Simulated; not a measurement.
# Band structures of TiO₂ and TiS₂

TiO₂ and TiS₂ in single layers of one structure, both computed with PBE. They differ in one element alone, O and S, which stand in one column of the periodic table. Each panel has its zero at its own valence-band top.

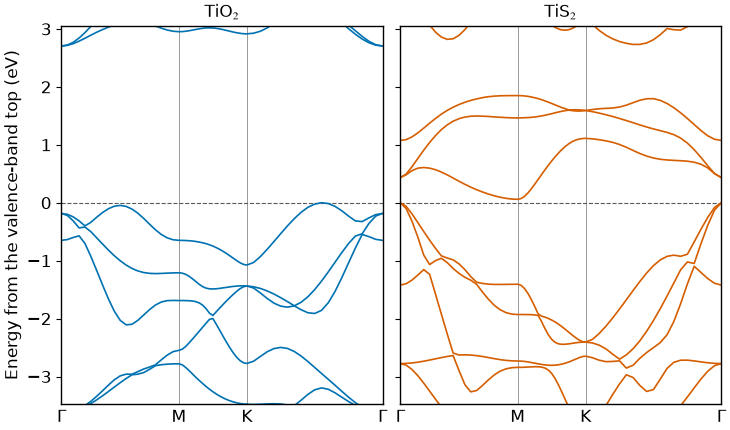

| compound | a (Å) | gap on the path (eV) | kind | valence top | conduction bottom |
| --- | --- | --- | --- | --- | --- |
| TiO₂ | 2.99 | 2.71 | indirect | between Γ and K (about 45 % of the way from Γ) | Γ |
| TiS₂ | 3.41 | 0.06 | indirect | Γ | M |

From TiO₂ to TiS₂ the gap falls, from 2.71 to 0.06 eV. Both gaps are indirect on this path.

Run times and hardware (SCF and bands, PBE, 3 atoms, cutoff 420 eV), on shared hosts:

| formula | k-mesh | hardware | wall time |
| --- | --- | --- | --- |
| TiO2 | 10×10×1 | 4 threads of Intel Xeon 6975P-C (Granite Rapids) | 0.85 s |
| TiS2 | 9×9×1 | 4 threads of AMD EPYC 9R45 (Zen 5) | 0.63 s |
